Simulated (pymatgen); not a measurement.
# Site occupancy in a powder pattern: Br for F in TcO₃F

TcO₃F, monoclinic, space group P2₁/c (No. 14), with a = 5.689 Å, b = 5.069 Å, c = 9.305 Å and β = 93.2°. Kinematic patterns for neutrons of 1.909 Å, with 50 % of the F atoms replaced at random by Br. Each pattern is scaled to its strongest line.

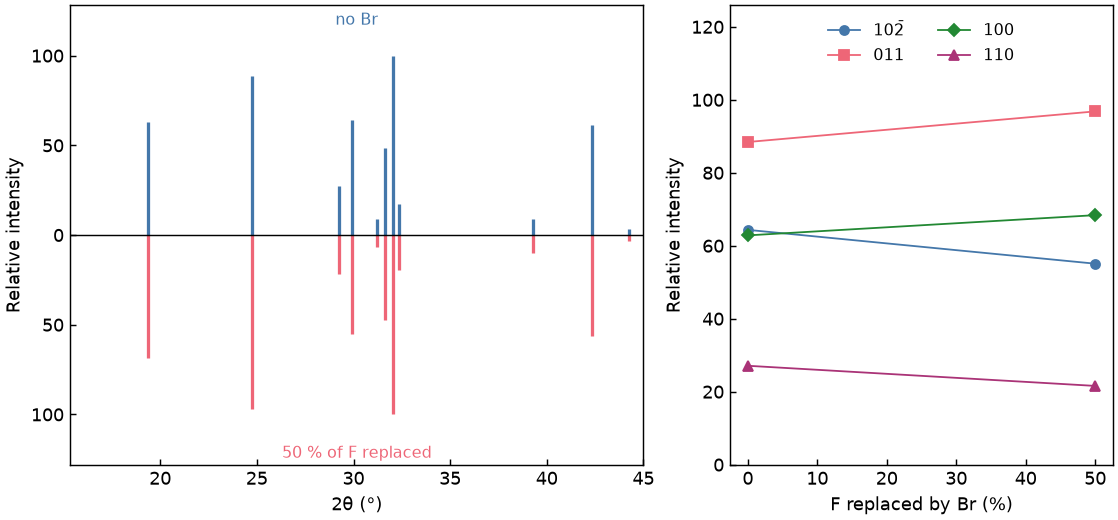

(102̄) at 29.91° changes most, from 64 % of the strongest line to 55 %. For neutrons F has a scattering length of 5.7 fm and Br one of 6.8 fm, so the site's average goes to 6.2 fm. The cell was kept fixed, so the lines stay where they are; in a real solid solution the lattice constants would change too and shift them.

Values given without a source come from calculations.

Wall times of the underlying runs (pymatgen, neutron powder pattern, TcO3F): 2 runs, 2.8 to 3.1 s each, on 1 thread of Arm Neoverse N1, shared host.
